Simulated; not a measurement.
# Si3N4 (P6_3/m): Mg_i (void), q = +2, part 2 of 2

How does the lattice of Si3N4 (P6_3/m) respond to Mg_i (void) at charge +2, and which states lie at the filling edge? The model is a cell of 126 host atoms with 1 Mg put in.

Plane-wave PAW DFT, PBEsol; relaxation and single points of a defect supercell at fixed charge in a uniform background.

So far: Starting point; Relaxing the atoms, PBEsol.

**2. Relaxing the atoms, PBEsol (continued)**

Level of this step: plane-wave PAW DFT, PBEsol; relaxation of all atoms of a defect supercell at fixed charge in a uniform background; PAW set soft_1.

The steps of the relaxation:

```csv
step,energy less that of the first step (eV),largest force component (eV/Å)
1,0.0000,4.3565
2,-4.6411,2.1311
3,-6.8332,0.2198
4,-6.8628,0.0598
5,-6.8666,0.0050
```

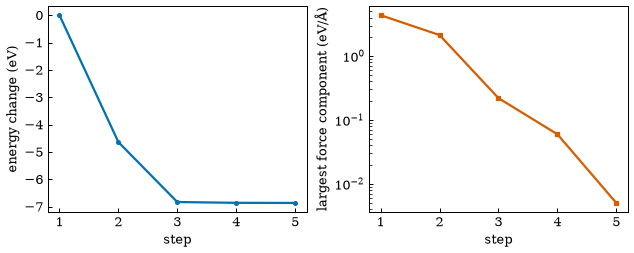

Energy and largest force along the relaxation.

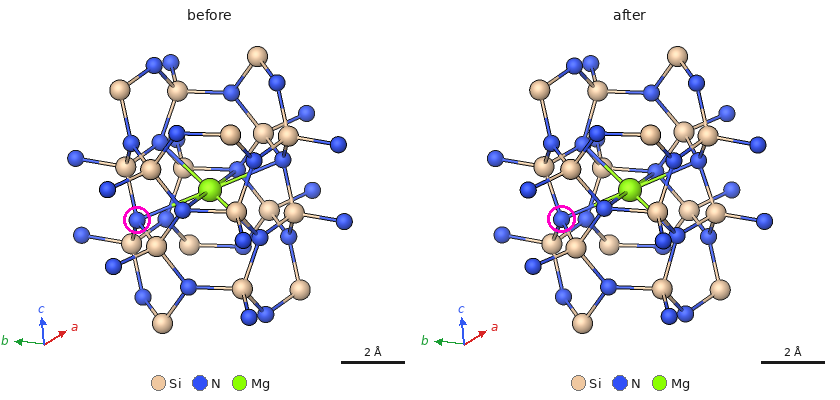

Before and after: the atoms that start within 5 Å of the centre. N84, which moves most, is ringed if it is among them.

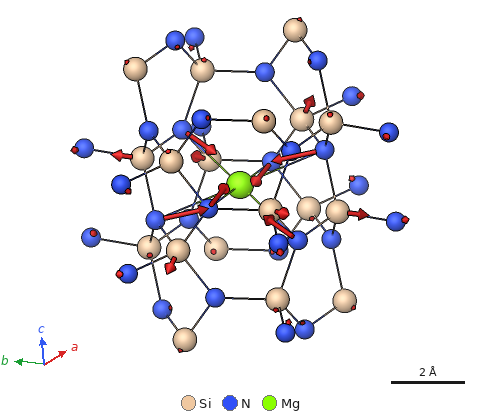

Displacements in the relaxation from the typed sites near the centre, exaggerated, the mean shift taken out; the longest in the cell stands for 0.14 Å.

The atoms that moved most (Å, from the sites as typed, ahead of the random displacement, the mean shift of all atoms taken out):

```csv
atom,dx,dy,dz,length
N84,0.136,-0.012,0.012,0.137
N112,-0.136,0.012,-0.012,0.137
N69,-0.057,0.124,0.012,0.137
N76,-0.079,-0.111,0.012,0.137
N117,0.078,0.111,-0.012,0.137
N121,0.057,-0.123,-0.012,0.136
Si88,0.039,0.052,0.019,0.068
Si57,-0.039,-0.052,-0.019,0.068
```

The largest force component ends at 0.0050 eV/Å, within the tolerance of 0.02 eV/Å. The energy fell by 6.87 eV, counted from the randomly displaced start.

Neighbours of Mg127 at the end:

```csv
atom,distance (Å)
N112,2.384
N84,2.385
N69,2.385
N76,2.385
N117,2.385
N121,2.385
Si43,2.854
Si93,2.854
Si102,2.854
Si88,2.854
Si52,2.854
Si57,2.854
```

**3. Single point**

The relaxed structure is kept and the sampling changed to a 2×2×2 shifted mesh. This run also reports how far each state near the gap is spread.

The sampling is now a 2×2×2 shifted mesh.

qp2.point/input.yaml

```yaml
crystal:
  checkpoint: "../qp2.relax.run"
  host: checkpoint
total_charge: 2
basis:
  ecutwfc: 420
  xc_grid: 2
hamiltonian:
  xc: pbesol
  pseudopotentials: { kind: paw, paw: { folder: soft_1 }, xc_functional: pbe }
kpoints:
  mp_grid: { grid: [2, 2, 2], shift: [0.5, 0.5, 0.5] }
scf:
  occupations: { method: fermi_dirac, width: 0.01 }
  max_iter: 80
output:
  forces: true
  eigenvalues: true
  charged_corrections:
    epsilon: [4.29, 4.29, 4.37]
    static_epsilon: [8.29, 8.29, 8.25]
    defect_position: [0.0, 1.0, 0.666667]
  eigenstates: { localisation: true }
  populations: true
checkpoint:
  read: "../qp2.relax.run"
  write: "../qp2.point.run"
  compress: false
  write_wavefunctions: false
  write_every: 100000
```

The run is started by

```
dft run input.yaml --threads 4 --pin off --max-ram 15073MiB --backend cpu --events-out ev --progress --plain --runs-dir out
```

Numbers of over 12 decimals in the logs are rounded to 6 here.

The log of the run:

```text
[...]
crystal.checkpoint: the structure is that of <dir>, a `relax` run, at its step 5: its result, under pbesol at a charge of 2 e; 127 atoms read, 0 with a starting moment; crystal.structure_sha256 for this input is
[...]
Crystal: 127 atoms, lattice volume = 1318.628 Å³
Basis set: ecut = 420 eV, 25805 PW (Γ), exchange–correlation on 180×180×120 points (8 copies of the dense FFT grid, shifted against one another)
Bands: 419, of which v1, the nominal top of the filled ones, is band 292 counted from 1 (291 counted from 0)
Symmetry: 1 space group operations
[...]
k-points: 4 of 8 (time reversal used)
[...]
Stability of the state it starts from, as read at its close in the unpolarized treatment: not read negative (Ritz values of 1 − χ₀K, real part plus size of imaginary part, from 1.1 to 1.4, by its mixing steps under no symmetry)
[...]
iter 1 solved again at ethr=2.12e-7 eV; its pass at ethr=3.10e-3 eV (dr2=1.24e-3 eV) is discarded
[...]
SCF iter   4: F=-62895.889386 eV  HF=-62895.889386 eV  |F-HF|=2.85e-8  |Δ(HF+E_count)|=   6.62e-8  Δρ=1.19e-6  dr2=3.08e-8  ethr=1.71e-11  ⟨swp⟩=11.2  Hψ=6763  notcnv=0
SCF 1 converged in 4 iterations: F = -62895.889386 eV  dr2 = 3.08e-8
[...]
SCF converged after 4 iterations
Free energy (F): -62895.889386 eV
[...]
Internal energy: -62895.889386 eV  (E = F + TS)
E sigma→0 (E₀):  -62895.889386 eV
Fermi energy:    10.260473 eV
[...]
--- Forces (eV/Å), atoms counted from 1 ---
  atom   1  Si    -0.00000613     0.00075631    -0.00064125
  atom   2  Si    -0.00094080     0.00038915     0.00109364
  [... 54 atoms left out ...]
  atom  57  Si     0.00104425     0.00121959    -0.00007461
  [... 11 atoms left out ...]
  atom  69  N      0.00073496    -0.00065474     0.00171612
  [... 6 atoms left out ...]
  atom  76  N      0.00064590    -0.00001663     0.00023736
  [... 7 atoms left out ...]
  atom  84  N     -0.00265532    -0.00143416     0.00276291
  [... 8 atoms left out ...]
  atom  93  Si    -0.00081479     0.00004484    -0.00053972
  [... 8 atoms left out ...]
  atom 102  Si     0.00192128     0.00069416    -0.00280557
  [... 9 atoms left out ...]
  atom 112  N      0.00269812     0.00091440    -0.00286547
  [... 4 atoms left out ...]
  atom 117  N     -0.00022916     0.00018968     0.00130870
  [... 3 atoms left out ...]
  atom 121  N     -0.00147210    -0.00187132    -0.00146076
  [... 5 atoms left out ...]
  atom 127  Mg    -0.00030816     0.00020765    -0.00002191
  max |Σ_I F_I| component: 1.85e-5 eV/Å
[...]
F Makov-Payne    = n/a  (the rows are of the electrons' constant alone; dft place-levels tells what screens the charge)
[...]
--- Band table (eV) ---
[...]
[... further k-points left out ...]
--- Löwdin populations: 127 sites ---
  site symbol       q [e]
     0     Si      2.6355
     1     Si      2.6343
  [... 54 atoms left out ...]
    56     Si      2.6936
  [... 11 atoms left out ...]
    68      N      5.9371
  [... 6 atoms left out ...]
    75      N      5.9370
  [... 7 atoms left out ...]
    83      N      5.9371
  [... 8 atoms left out ...]
    92     Si      2.6936
  [... 8 atoms left out ...]
   101     Si      2.6936
  [... 9 atoms left out ...]
   111      N      5.9371
  [... 4 atoms left out ...]
   116      N      5.9371
  [... 3 atoms left out ...]
   120      N      5.9370
  [... 5 atoms left out ...]
   126     Mg      8.3488
  spilling = 0.013898 (of n_electrons = 584.000000)
```

Elapsed: 3.5 min, on 4 threads of Arm Neoverse V1, shared host; peak memory 8.9 GiB; 14 min of CPU time.

Under PBEsol at a 2×2×2 shifted mesh the largest force component on this structure is 0.01 eV/Å.

From eigenstates.tsv, first k-point; energies on the run's zero. The participation number counts the atoms that a state is spread over, of 127; bands count from 0.

```csv
spin,band,energy (eV),occupation,participation,largest share on,share
both,286,7.759,2.00,56.8,N71,0.04
both,287,7.786,2.00,53.3,N31,0.03
both,288,7.924,2.00,31.2,N104,0.07
both,289,7.925,2.00,31.4,N22,0.06
both,290,7.974,2.00,64.0,N23,0.03
both,291,8.053,2.00,59.2,N62,0.03
both,292,12.386,0.00,7.7,Mg127,0.34
both,293,12.778,0.00,90.1,Si43,0.02
both,294,12.818,0.00,88.0,Mg127,0.06
both,295,12.821,0.00,98.1,Si93,0.02
both,296,12.957,0.00,56.3,Si57,0.03
```

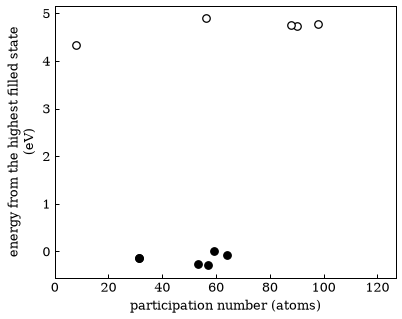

States next to the filling edge at the first k-point: energy against spread. Filled marks are occupied, open marks empty.

Under PBEsol at the first k-point of a 2×2×2 shifted mesh, the highest filled state is spread over 59 of 127 atoms, and the lowest empty one, 4.33 eV above it, is spread over 8 of 127 atoms.

Valence electrons by atom (Löwdin), nearest atoms first, with the excess over far atoms of the same element, which can also hold differences between inequivalent host sites (the log counts sites from 0):

```csv
atom,distance from the centre (Å),electrons,excess
Mg127,0.00,8.349,-
N84,2.38,5.937,0.041
N117,2.38,5.937,0.041
N69,2.38,5.937,0.041
N121,2.39,5.937,0.041
N112,2.39,5.937,0.041
N76,2.39,5.937,0.041
Si57,2.85,2.694,0.060
```

From the caveats of place-levels on the PBEsol run of this state at a 2×2×2 shifted mesh, each cut to its opening words:

- charge +2: it parts from the run at its places by a charge that spreads by about 2.8 Å along one vector (2 Å or more is wide), by its potential at epsilon [4.29, 4.29, [...]
- charge +2: the far atoms show a dipole or second moment of the defect's charge, for which the correction takes or leaves out 0.071 eV: further moments aren't read, and [...]

**4. Results**

| Quantity | Value |
| --- | --- |
| charge | +2 |
| total moment | none, the run has no spin polarisation |
| energy gained in the first finished relaxation of this state as set up | 6.87 eV, from the start as set up |
| largest displacement from the places given at the start | 0.14 Å |
| neighbours of Mg127 | N 2.38, N 2.38, N 2.38, N 2.38, N 2.39, N 2.39 Å |
| highest filled state at the first k-point | spread over 59 of 127 atoms |
| lowest empty state at the first k-point | 4.33 eV above it, spread over 8 of 127 atoms |

In words: At charge +2 the cell relaxes by 6.87 eV from its start (a figure that depends in part on that start) in its first finished relaxation; after the last one (PBEsol) atoms stand up to 0.14 Å from the places given at the start; at the first k-point the highest filled state is spread over 59 of 127 atoms and the lowest empty one lies 4.33 eV above it. place-levels (PBEsol) holds charge +2 at 0 μB, and puts (+2/+1) at 3.12 eV above the valence top, with a gap of 4.19 eV. The energy fell by 6.867 eV from the randomly displaced start; against the sites as typed, N84 ends farthest off, by 0.14 Å, once the mean shift is taken out. Against a neutral run at the same places, place-levels reads the difference in charge as wide (2.81 Å where it is widest against the cell, wide from 1.98 Å); the carrier so read can be that of either run. Keep in mind: the images are only 8.7 Å apart; PBEsol makes the gap too small and tends to spread out bound carriers.

[Logs are printed without paths, hosts, clocks, repeated set-up lines and the standing remarks that a program may print on its own settings, such as how far it seeks lower states.]

[Hosts, paths, dates, database ids (printed as entryN), source tags and the programs' standing remarks are cut or masked in the printed files.]

[A defect's name tells the site on which it was built; relaxed atoms can leave that site.]

[For some hosts the program warned that the k-mesh of the response run may be too coarse for force constants and the static dielectric constant; such warnings are not shown here.]
